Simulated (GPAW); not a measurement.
# Bands by layer and vacuum level of bilayer BN, part 2 of 3

How far below the vacuum do the levels of bilayer BN lie, and where along the normal do they sit?

GPAW 26.7.0; DFT, PBEsol, PAW datasets of GPAW, plane waves, scalar-relativistic.

So far: Starting point; The crystal that the slab is cut from.

**3. Relaxation**

System of this step: BN. The cell holds 4 atoms: 2 N and 2 B. Its edges and angles: a = 2.498 Å, b = 2.498 Å, c = 18.318 Å, α = 90.0°, β = 90.0°, γ = 120.0°. It derives from BN. How the cell was made: sheets cut from a layered crystal; 2 sheets. Regions: L1, 2 atoms (1 B and 1 N); L2, 2 atoms (1 B and 1 N). Vacuum lies along c.

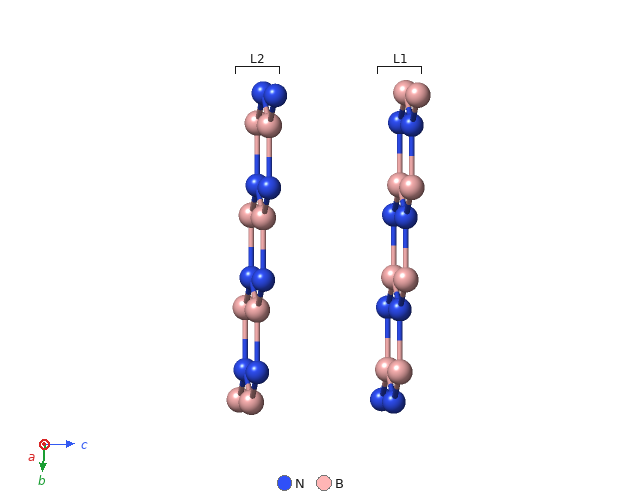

The cell of this step (nitrogen blue, boron pink). 2×4×1 cells are drawn.

The cut or typed positions aren't at rest, and spectra shift with geometry, so the relaxation comes first.

run.py

```python
import json
import numpy as np
from ase import Atoms
from ase.parallel import paropen
from gpaw import GPAW, PW, FermiDirac, Mixer, MixerDif, setup_paths
from ase.constraints import FixAtoms
from ase.optimize import BFGS

setup_paths.insert(0, '.')
atoms = Atoms(['N', 'B', 'N', 'B'],
              cell=[[2.49824, 0.0, 0.0], [-1.24912, 2.163539, 0.0], [0.0, 0.0, 18.31785]],
              scaled_positions=[[0.333333, 0.666667, 0.590563], [0.666667, 0.333333, 0.590563], [0.666667, 0.333333, 0.409437], [0.333333, 0.666667, 0.409437]],
              pbc=(True, True, True))
params = dict(mode=PW(500),
              xc='PBEsol',
              kpts={'size': (12, 12, 1), 'gamma': True},
              occupations=FermiDirac(0.02),
              nbands=-8,
              maxiter=200,
              txt='gs.txt',
              mixer=Mixer(0.05, 8, 80))
atoms.calc = calc = GPAW(**params)
opt = BFGS(atoms, trajectory='relax.traj', logfile='relax.log')
done = opt.run(fmax=0.03, steps=45)
atoms.get_potential_energy()
ef = calc.get_fermi_level()
nk, ns = len(calc.get_ibz_k_points()), calc.get_number_of_spins()
out = dict(free=atoms.get_potential_energy(force_consistent=True), ef=ef, nel=calc.get_number_of_electrons(), cell=atoms.cell[:], frac=atoms.get_scaled_positions(wrap=False),
           eig=[[calc.get_eigenvalues(k, s) for k in range(nk)] for s in range(ns)], forces=atoms.get_forces(apply_constraint=False), done=bool(done))
out['v'] = calc.get_electrostatic_potential().mean(axis=(0, 1))
with paropen('out.json', 'w') as f:
    json.dump(out, f, default=lambda a: a.tolist())
```

Launch:

```sh
$ gpaw-setup -f PBEsol N > setup.log
$ gpaw-setup -f PBEsol B > setup.log
$ OMP_NUM_THREADS=1 mpirun -n 4 gpaw python run.py > run.log
```

Numbers of over 12 decimals in the logs are rounded to 6 here.

The log of the run:

```text
__  _  _
 | _ |_)|_||  |
 |__||  | ||/\| - 26.7.0

units:  Angstrom and eV
cores:  4
OpenMP: True

Versions:

Paths:

Git-hashes:

OMP_NUM_THREADS: 1

Environment variables:
  GPAW_CPUPY:          False
  GPAW_DEBUG:          False
  GPAW_MPI_BACKEND:    cgpaw
  GPAW_MPI_OPTIONS:    None
  GPAW_NO_C_EXTENSION: False
  GPAW_NO_GPU_MPI:     False
  GPAW_TRACE:          False
  GPAW_USE_GPUS:       False

Input parameters:
  mode=PW(ecut=500.0),
  kpts=MonkhorstPack(size=(12, 12, 1), gamma=True),
  maxiter=200,
  mixer=Pulay(name='pulay', nmaxold=8, beta=0.05, weight=80, sigma=0.015, g_ss=None),
  nbands=-8,
  occupations=Occupations(name='fermi-dirac', width=0.02, fixmagmom=False),
  xc=XC(name='PBEsol')

Diagonalizing LCAO Hamiltonian
Converting LCAO to pw mode

        N B

        B N

Atoms  # Å, Bohr magnetons
|   | symbol |         x |        y |         z |    initial magnetic moments |
|---|--------|-----------|----------|-----------|-----------------------------|
| 0 |      N | -0.000001 | 1.442360 | 10.817844 | ( 0.0000,  0.0000,  0.0000) |
| 1 |      B |  1.249121 | 0.721179 | 10.817844 | ( 0.0000,  0.0000,  0.0000) |
| 2 |      N |  1.249121 | 0.721179 |  7.500006 | ( 0.0000,  0.0000,  0.0000) |
| 3 |      B | -0.000001 | 1.442360 |  7.500006 | ( 0.0000,  0.0000,  0.0000) |

Unit cell  # Å
| periodic |         x |        y |         z |   lengths |     angles |
|----------|-----------|----------|-----------|-----------|------------|
|      yes |  2.498240 | 0.000000 |  0.000000 |  2.498240 |  90.000000 |
|      yes | -1.249120 | 2.163539 |  0.000000 |  2.498240 |  90.000000 |
|      yes |  0.000000 | 0.000000 | 18.317850 | 18.317850 | 120.000003 |

Number of symmetries: 2
Symmetry operations  # r_c * U_cc + t_c -> r_c
|   | kind |            matrix            |
|---|------|------------------------------|
| 0 |  E   |  1, 0, 0,  0, 1, 0,  0, 0, 1 |
| 1 |  i   | -1, 0, 0,  0,-1, 0,  0, 0,-1 |

BZ-sampling:
  Number of BZ points: 144
  Number of IBZ points: 74

  Monkhorst-Pack size: [12, 12, 1]
  Monkhorst-Pack shift: [0.041667, 0.041667, 0.0]

K-points  # in reciprocal-cell coordinates
|     |                                coordinates |     weight |
|-----|--------------------------------------------|------------|
|   0 | ( -0.00000000,  -0.00000000,   0.00000000) | 0.00694444 |
|   1 | ( -0.00000000,   0.08333333,   0.00000000) | 0.01388889 |
|   2 | ( -0.00000000,   0.16666667,   0.00000000) | 0.01388889 |
|   3 | ( -0.00000000,   0.25000000,   0.00000000) | 0.01388889 |
|   4 | ( -0.00000000,   0.33333333,   0.00000000) | 0.01388889 |
|   5 | ( -0.00000000,   0.41666667,   0.00000000) | 0.01388889 |
|   6 | ( -0.00000000,   0.50000000,   0.00000000) | 0.00694444 |
|   7 | (  0.08333333,  -0.41666667,   0.00000000) | 0.01388889 |
|   8 | (  0.08333333,  -0.33333333,   0.00000000) | 0.01388889 |
|   9 | (  0.08333333,  -0.25000000,   0.00000000) | 0.01388889 |
| ... |                                            |            |
|  73 | (  0.50000000,   0.50000000,   0.00000000) | 0.00694444 |

Plane wave coefficients: 2555
Cutoff: 500.0 eV

Spin-components: 1 (collinear spins)
Bands:           16
Projectors:      20
Spin-degeneracy: 2
Datatype:        complex128

  Storage: CPU
  Wave functions: 47_757_824 bytes (11_939_456 per core)
  Projectors: 68_651_872 bytes (17_162_968 per core)

Parallelization:
  kpt:    4
  domain: 1
  band:   1

Density:
  Valence electrons: 16.0
  Components: 1
  Grid points: [14 14 96]
  Charge: 0.0  # |e|

Potential:
  Grid points: [14 14 96]

species:
  N:
    name:    Nitrogen
    Z:       7.0
    valence: 5
    core:    2
    charge:  0.0  # [|e|]
    compensation charges:
      type: gauss
      rc: 0.18  # [Å]
      lmax: 2
    cutoffs:
      filter: 1.11  # [Å]
      core: 0.96  # [Å]
    projectors
    | kind |    occ | energy [eV] | rcut [Å] |
    |------|--------|-------------|----------|
    |   2s |  2.000 |     -18.455 |    0.603 |
    |   2p |  3.000 |      -7.035 |    0.529 |
    |    s |        |       8.756 |    0.603 |
    |    p |        |      20.177 |    0.529 |
    |    d |        |       0.000 |    0.577 |

    Using partial waves for N as LCAO basis

  B:
    name:    Boron
    Z:       5.0
    valence: 3
    core:    2
    charge:  0.0  # [|e|]
    compensation charges:
      type: gauss
      rc: 0.20  # [Å]
      lmax: 2
    cutoffs:
      filter: 1.14  # [Å]
      core: 1.42  # [Å]
    projectors
    | kind |    occ | energy [eV] | rcut [Å] |
    |------|--------|-------------|----------|
    |   2s |  2.000 |      -9.361 |    0.635 |
    |   2p |  1.000 |      -3.555 |    0.635 |
    |    s |        |      17.850 |    0.635 |
    |    p |        |      23.657 |    0.635 |
    |    d |        |       0.000 |    0.635 |

    Using partial waves for B as LCAO basis

Reference energy: -4283.654871  # eV

eigensolver:
  PPCG
  Converge bands: occupied
  niter=2

density mixing:
  Pulay-Mixer
  Linear mixing parameters: 0.05
  Old densities: 8
  Fourier metric: weight=80, sigma=0.015

occupation numbers:
  Fermi-Dirac:
    width: 0.0200  # eV

poisson solver:
  ecut: 4000.0  # eV

xc functional:
  name: PBEsol with 2 nearest neighbor stencil

Initialization done in: 1.705 s

convergence criteria:
- Maximum [total energy] change in last 3 cyles: 0.0005 eV / valence electron
- Maximum integral of absolute [dens]ity change: 0.0001 electrons / valence electron
- Maximum integral of absolute [eigenst]ate change: 4e-08 eV^2 / valence electron
maximum number of iterations: 200

SCF iterations
|iter     |     time |      energy | eigst |  dens |
|---------|----------|-------------|-------|-------|
|iter:   1|       0s |  -38.465919 | +0.47 |       |
|iter:   2|       0s |  -37.907222 | -1.06 | -0.66 |
|iter:   3|       1s |  -35.674533 | -0.63 | -0.70 |
|iter:   4|       1s |  -35.671472 | -2.42 | -1.17 |
|iter:   5|       1s |  -35.512654 | -1.42 | -1.17 |
|iter:   6|       2s |  -35.487451 | -2.83 | -1.77 |
|iter:   7|       2s |  -35.492569 | -3.08 | -1.87 |
|iter:   8|       2s |  -35.488999c| -3.19 | -2.16 |
|iter:   9|       3s |  -35.489074c| -4.90 | -2.92 |
|iter:  10|       3s |  -35.489011c| -5.46 | -2.86 |
|iter:  11|       3s |  -35.489015c| -5.97 | -3.11 |
|iter:  12|       4s |  -35.489013c| -5.56 | -3.19 |
|iter:  13|       4s |  -35.489013c| -7.37 | -4.32c|
|iter:  14|       4s |  -35.489013c| -7.66c| -4.52c|

Converged in 14 steps
SCF loop duration: 4.590 s (0.328 s/step)
Energy contributions relative to reference atoms: (reference = -4283.654871)

Energy contributions:
[...]
|iter:   6|      17s |  -35.480960 | -4.14 | -2.09 |
[...]
|iter:  13|      19s |  -35.477622c| -7.55c| -4.02c|

Converged in 13 steps
SCF loop duration: 4.209 s (0.324 s/step)
Energy contributions relative to reference atoms: (reference = -4283.654871)

Energy contributions:
  Kinetic:          30.107112
  Coulomb:         -29.371431
  Zero:             -0.129591
  External:          0.000000
  Xc:              -36.083712
  Entropy:          -0.000000
  Spinorbit:         0.000000
  ----------------------------
  Free energy:     -35.477622
  Extrapolated:    -35.477622

dipole moment: (-0.000004, -0.000007, -0.000062)  # |e|*Ang

Fermi level: 0.357
Eigenvalues  # (at kpt = [-0.000, -0.000, 0.000])
| band index |      eig [eV] | occ [0-2] |
|------------|---------------|-----------|
[...]
Gap: 4.520 eV
Transition (v -> c):
  (s=0, k=52, n=7, [0.33, 0.33, 0.00]) -> (s=0, k=6, n=8, [-0.00, 0.50, 0.00])
Direct/indirect transitions are different
Direct gap: 4.632 eV
Transition at: (s=0, k=52, n=7, [0.33, 0.33, 0.00])

Forces  # eV/Ang
|        x |        y |        z |
|----------|----------|----------|
[...]
Force computation time: 0.041  # s

        N B

        B N

Atoms  # Å, Bohr magnetons
|   | symbol |         x |        y |         z |    initial magnetic moments |
|---|--------|-----------|----------|-----------|-----------------------------|
| 0 |      N |  0.000593 | 1.442061 | 10.968847 | ( 0.0000,  0.0000,  0.0000) |
| 1 |      B |  1.249737 | 0.720813 | 10.987029 | ( 0.0000,  0.0000,  0.0000) |
| 2 |      N |  1.248527 | 0.721478 |  7.349003 | ( 0.0000,  0.0000,  0.0000) |
| 3 |      B | -0.000617 | 1.442726 |  7.330821 | ( 0.0000,  0.0000,  0.0000) |

Unit cell  # Å
| periodic |         x |        y |         z |   lengths |     angles |
|----------|-----------|----------|-----------|-----------|------------|
|      yes |  2.498240 | 0.000000 |  0.000000 |  2.498240 |  90.000000 |
|      yes | -1.249120 | 2.163539 |  0.000000 |  2.498240 |  90.000000 |
|      yes |  0.000000 | 0.000000 | 18.317850 | 18.317850 | 120.000003 |

Initialization done in: 0.092 s

convergence criteria:
- Maximum [total energy] change in last 3 cyles: 0.0005 eV / valence electron
- Maximum integral of absolute [dens]ity change: 0.0001 electrons / valence electron
- Maximum integral of absolute [eigenst]ate change: 4e-08 eV^2 / valence electron
maximum number of iterations: 200

SCF iterations
|iter     |     time |      energy | eigst |  dens |
|---------|----------|-------------|-------|-------|
|iter:   1|      19s |  -35.640376 | -1.37 |       |
|iter:   2|      20s |  -35.595653 | -3.25 | -1.52 |
|iter:   3|      20s |  -35.481888 | -2.13 | -1.59 |
|iter:   4|      20s |  -35.481923 | -4.16 | -2.57 |
[...]
|iter:   9|      22s |  -35.481679c| -6.08 | -3.61 |
|iter:  10|      22s |  -35.481679c| -7.41c| -4.28c|

Converged in 10 steps
SCF loop duration: 3.239 s (0.324 s/step)
Energy contributions relative to reference atoms: (reference = -4283.654871)

Energy contributions:
  Kinetic:          30.136062
  Coulomb:         -29.390326
  Zero:             -0.126332
  External:          0.000000
  Xc:              -36.101083
  Entropy:          -0.000000
  Spinorbit:         0.000000
  ----------------------------
  Free energy:     -35.481679
  Extrapolated:    -35.481679

dipole moment: (0.000004, 0.000007, 0.000063)  # |e|*Ang

Fermi level: 0.357
Eigenvalues  # (at kpt = [-0.000, -0.000, 0.000])
| band index |      eig [eV] | occ [0-2] |
|------------|---------------|-----------|
[...]
Gap: 4.496 eV
Transition (v -> c):
  (s=0, k=52, n=7, [0.33, 0.33, 0.00]) -> (s=0, k=6, n=8, [-0.00, 0.50, 0.00])
Direct/indirect transitions are different
Direct gap: 4.638 eV
Transition at: (s=0, k=52, n=7, [0.33, 0.33, 0.00])

Forces  # eV/Ang
|        x |        y |        z |
|----------|----------|----------|
|  0.00135 | -0.00279 |  0.27598 |  # N    0
| -0.00104 |  0.00264 | -0.27610 |  # B    1
| -0.00135 |  0.00279 | -0.27598 |  # N    2
|  0.00104 | -0.00264 |  0.27610 |  # B    3

Force computation time: 0.042  # s

        N B

        B N

Atoms  # Å, Bohr magnetons
|   | symbol |         x |        y |         z |    initial magnetic moments |
|---|--------|-----------|----------|-----------|-----------------------------|
| 0 |      N |  0.000226 | 1.442230 | 10.878016 | ( 0.0000,  0.0000,  0.0000) |
| 1 |      B |  1.249379 | 0.721078 | 10.874805 | ( 0.0000,  0.0000,  0.0000) |
| 2 |      N |  1.248894 | 0.721309 |  7.439834 | ( 0.0000,  0.0000,  0.0000) |
| 3 |      B | -0.000259 | 1.442461 |  7.443045 | ( 0.0000,  0.0000,  0.0000) |

Unit cell  # Å
| periodic |         x |        y |         z |   lengths |     angles |
|----------|-----------|----------|-----------|-----------|------------|
|      yes |  2.498240 | 0.000000 |  0.000000 |  2.498240 |  90.000000 |
|      yes | -1.249120 | 2.163539 |  0.000000 |  2.498240 |  90.000000 |
|      yes |  0.000000 | 0.000000 | 18.317850 | 18.317850 | 120.000003 |

Initialization done in: 0.092 s

convergence criteria:
- Maximum [total energy] change in last 3 cyles: 0.0005 eV / valence electron
- Maximum integral of absolute [dens]ity change: 0.0001 electrons / valence electron
- Maximum integral of absolute [eigenst]ate change: 4e-08 eV^2 / valence electron
maximum number of iterations: 200

SCF iterations
|iter     |     time |      energy | eigst |  dens |
|---------|----------|-------------|-------|-------|
|iter:   1|      23s |  -36.401338 | -0.69 |       |
|iter:   2|      23s |  -36.143232 | -2.54 | -1.15 |
|iter:   3|      23s |  -35.503375 | -1.39 | -1.23 |
|iter:   4|      24s |  -35.501793 | -3.21 | -2.21 |
|iter:   5|      24s |  -35.495748c| -3.35 | -2.22 |
|iter:   6|      24s |  -35.495701c| -5.31 | -2.63 |
|iter:   7|      25s |  -35.495397c| -4.08 | -2.65 |
|iter:   8|      25s |  -35.495392c| -5.90 | -3.08 |
|iter:   9|      25s |  -35.495351c| -5.48 | -3.12 |
|iter:  10|      26s |  -35.495345c| -5.86 | -3.59 |
|iter:  11|      26s |  -35.495345c| -7.06 | -4.00 |
|iter:  12|      26s |  -35.495345c| -7.51c| -4.67c|

Converged in 12 steps
SCF loop duration: 3.745 s (0.312 s/step)
Energy contributions relative to reference atoms: (reference = -4283.654871)

Energy contributions:
  Kinetic:          30.276803
  Coulomb:         -29.474650
  Zero:             -0.137005
  External:          0.000000
  Xc:              -36.160493
  Entropy:          -0.000000
  Spinorbit:         0.000000
  ----------------------------
  Free energy:     -35.495345
  Extrapolated:    -35.495345

dipole moment: (0.000001, 0.000001, 0.000009)  # |e|*Ang

Fermi level: 0.557
Eigenvalues  # (at kpt = [-0.000, -0.000, 0.000])
| band index |      eig [eV] | occ [0-2] |
|------------|---------------|-----------|
[...]
|          8 |         2.479 |     0.000 |
|          9 |         3.110 |     0.000 |
|         10 |         3.637 |     0.000 |
|         11 |         5.142 |     0.000 |
|         12 |         5.244 |     0.000 |
|         13 |         7.428 |     0.000 |
|         14 |         8.407 |     0.000 |
|         15 |        10.325 |     0.000 |

Gap: 4.438 eV
Transition (v -> c):
  (s=0, k=52, n=7, [0.33, 0.33, 0.00]) -> (s=0, k=67, n=8, [0.50, -0.00, 0.00])
Direct/indirect transitions are different
Direct gap: 4.661 eV
Transition at: (s=0, k=52, n=7, [0.33, 0.33, 0.00])

Forces  # eV/Ang
|        x |        y |        z |
|----------|----------|----------|
|  0.00173 |  0.00126 | -0.02844 |  # N    0
| -0.00142 | -0.00143 |  0.02261 |  # B    1
| -0.00173 | -0.00126 |  0.02844 |  # N    2
|  0.00142 |  0.00143 | -0.02261 |  # B    3

Force computation time: 0.041  # s

timing:  # [seconds]
  Total:  28.381  # ━━━━━━━━━━━━━━━━━━━━━━━━━━━━━━━━━━━━━━━━━━━━━━━━━━━━━━━━━
  Init:    1.482  # ━━━
  SCF:    25.467  # ━━━━━━━━━━━━━━━━━━━━━━━━━━━━━━━━━━━━━━━━━━━━━━━━━━━
  Forces:  0.372  # ╸
  Move:    0.737  # ━╸

Max RSS: 208.078  # MiB
```

It took 30 s on 4 MPI ranks of AMD EPYC 9R45, shared host.

Step by step:

```
step  energy less that of the first step (eV)  largest force (eV/Å)
   1                                   0.0000                0.1104
   2                                  -0.0003                0.0851
   3                                  -0.0008                0.0801
   4                                  -0.0010                0.0870
   5                                  -0.0021                0.1136
   6                                  -0.0042                0.0803
   7                                   0.0114                0.4761
   8                                   0.0073                0.2761
   9                                  -0.0063                0.0285
```

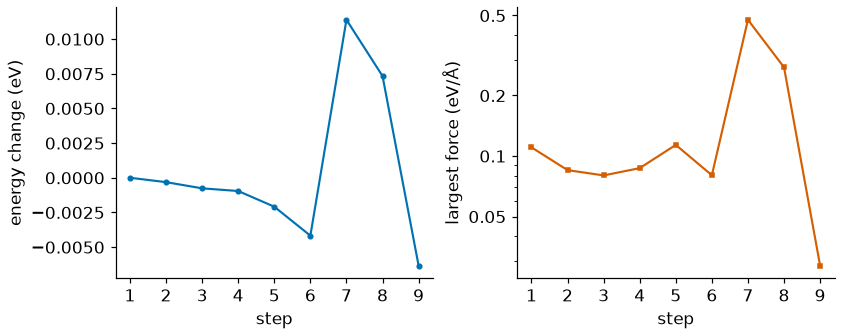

Energy and largest force along the relaxation.

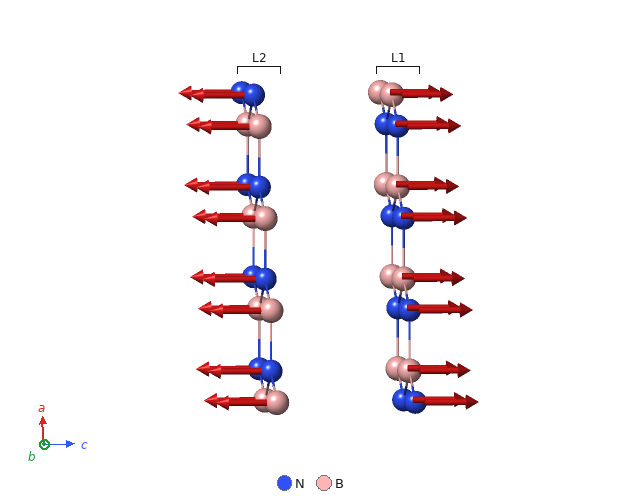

Displacements in the relaxation, exaggerated; the longest in the cell stands for 0.06 Å. 4×2×1 cells are drawn.

The atoms that moved most (Å):

```csv
atom,dx,dy,dz,length
N1,0.000,0.000,0.060,0.060
N3,0.000,0.000,-0.060,0.060
B4,0.000,0.000,-0.057,0.057
B2,0.000,0.000,0.057,0.057
```

Final coordinates:

```cif
data_structure
_symmetry_space_group_name_H-M 'P 1'
_symmetry_Int_Tables_number 1
_cell_length_a 2.4982
_cell_length_b 2.4982
_cell_length_c 18.3178
_cell_angle_alpha 90.000
_cell_angle_beta 90.000
_cell_angle_gamma 120.000
_cell_volume 99.01
loop_
_atom_site_label
_atom_site_type_symbol
_atom_site_fract_x
_atom_site_fract_y
_atom_site_fract_z
_atom_site_occupancy
N1 N 0.33339 0.66661 0.59385 1
B2 B 0.66675 0.33329 0.59367 1
N3 N 0.66661 0.33339 0.40615 1
B4 B 0.33325 0.66671 0.40633 1
```

This step gave:

```
Fermi energy                                                        : 0.5572 eV
gap on the k-mesh                                                   : 4.438 eV
ionisation potential, upper face                                    : 5.925 eV
upper vacuum level less the lowest empty level (Kohn–Sham affinity) : 1.487 eV
ionisation potential, lower face                                    : 5.925 eV
```

The relaxation ends 1.6 meV an atom lower, with a reported largest force of 0.029 eV/Å.

[end of part 2 of 3]

[Logs are printed without paths, hosts, clocks, repeated set-up lines and the standing remarks that a program may print on its own settings, such as how far it seeks lower states.]

[Hosts, paths, dates, database ids (printed as entryN), source tags and the programs' standing remarks are cut or masked in the printed files.]

[Maps of the electrostatic potential energy from the unnamed code leave out the sawtooth potential of an applied field or a dipole correction, so their vacuum need not be flat; work functions include it.]
